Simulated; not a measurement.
Single-point calculation, with input and output: CHBOS

System: CHBOS.
Method: RKS PBE0-D4/def2-TZVPP.

The geometry comes from this level: PBE0-D4/def2-TZVP.

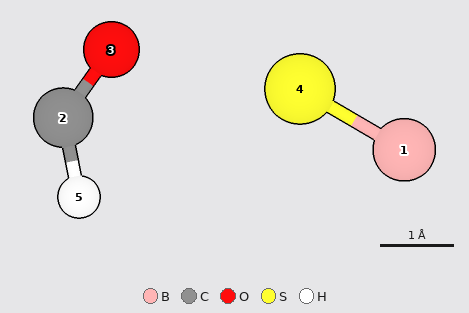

The structure (ball-and-stick view, seen on its broad side; atoms are numbered from 1 in the order of the input). Bond lengths as drawn: B–S 1.66 Å, C–H 1.11 Å and C–O 1.15 Å.

### The input
```yaml
crystal:
  periodic: [false, false, false]
  atoms:
    - {symbol: B, position_ang: [1.016312, -1.722557, 2.077683]}
    - {symbol: C, position_ang: [-0.545982, 1.156615, -1.315095]}
    - {symbol: O, position_ang: [-0.736790, 0.025919, -1.385983]}
    - {symbol: S, position_ang: [0.250308, -1.350880, 0.653767]}
    - {symbol: H, position_ang: [-0.032668, 1.798278, -0.568794]}
basis:
  gaussian: {orbitals: def2-TZVPP}
hamiltonian: {xc: pbe0, dispersion: d4}
output: {orbitals: {seedname: orbitals}}
```

Run on 2 threads of Arm Neoverse V2, 23 GiB of memory available, shared host.

Run as:
```bash
dft run in.yaml --threads 2 --pin off --events-out ev --progress --plain --max-ram 4352MiB
```

### The program's output
```
Functional definition: PBE0
  name "PBE0"
  cite "Adamo & Barone, J. Chem. Phys. 110, 6158 (1999) doi:10.1063/1.478522"
  cite "Perdew, Burke & Ernzerhof, Phys. Rev. Lett. 77, 3865 (1996) doi:10.1103/PhysRevLett.77.3865"
  parent pbe
  parameter a = 0.25
  parameter kappa = 0.804
  parameter beta = 0.06672455060314922
  exchange = (1 - a)*pbe_x(kappa = kappa, mu = beta*pi^2/3) + a*exact_x
  correlation = pbe_c(beta = beta)
874 factors; their error is unknown
mean field evaluation 1: about -14593.7641 eV, gradient 4.0e1 eV
mean field evaluation 2: about -14497.9772 eV, gradient 1.3e2 eV
mean field evaluation 4: about -14585.7832 eV, gradient 5.0e1 eV
mean field evaluation 8: about -14598.3991 eV, gradient 1.8e1 eV
mean field evaluation 16: about -14599.7993 eV, gradient 2.3e-5 eV
mean field -14599.79929425 eV, -536.5327279642 hartree, gradient 2.3e-5 eV, S^2 0.000000; 0 other end points of the search recorded, 0 dependent functions left out
reference -14599.79932200 eV, -536.5327289842 hartree; 18, 18 occupied and 131, 131 virtual orbitals, 874 factors
Total energy: -14599.87693227 eV, -536.5355811090 hartree
```

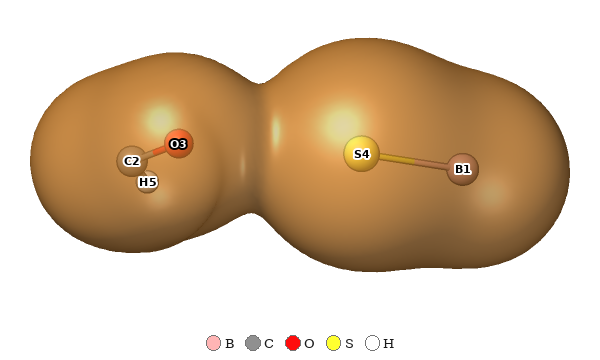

Isosurface of the total electron density at 0.05 e/Å³ (orange), seen from the side. At this value the surface is in one piece. On the grid the lowest density along these lines, outside the cores, is 0.18 e/Å³ (S···O, 2.65 Å), 3.3 e/Å³ (C–O, 1.15 Å), 1.2 e/Å³ (B–S, 1.66 Å) and 1.8 e/Å³ (C–H, 1.11 Å).

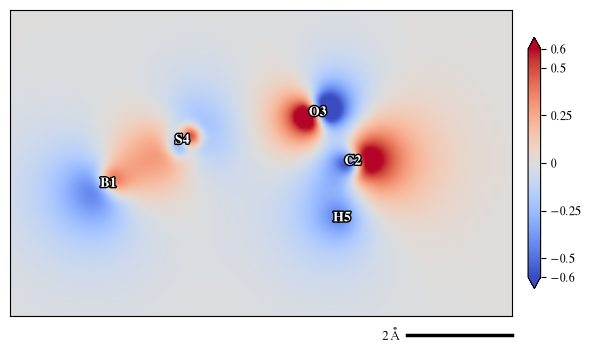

One frontier orbital on the molecular plane (values in Å⁻³ᐟ²; the overall sign is arbitrary). The LUMO, at −4.71 eV. By Hirshfeld shares it lies mainly on C2 (35 %), B1 (25 %), O3 (20 %), H5 (10 %) and S4 (10 %); it is symmetric in the molecular plane (σ or in-plane lone-pair type).

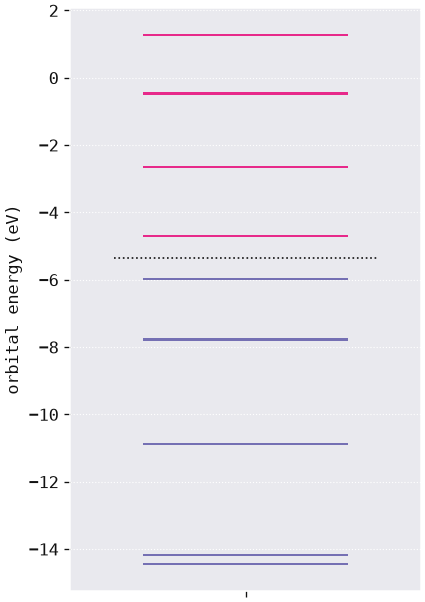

Orbital energies near the frontier; the dotted line parts filled from empty levels, and levels within 0.02 eV of each other stand side by side. Highest filled −5.97 eV, lowest empty −4.71 eV, 1.26 eV apart.

### Key numbers

```json
{"quantity": "outcome", "value": "converged"}
{"quantity": "total energy", "value": "−14599.8769 eV"}
{"quantity": "mean-field energy", "value": "−14599.7993 eV"}
{"quantity": "dispersion energy", "value": "−0.0776 eV"}
{"quantity": "SCF solution under orbital rotations", "value": "stable"}
{"quantity": "HOMO", "value": "−5.97 eV"}
{"quantity": "LUMO", "value": "−4.71 eV"}
{"quantity": "wall time", "value": "1.8 s (CPU time 3.3 s)"}
{"quantity": "peak memory", "value": "0.25 GiB"}
```
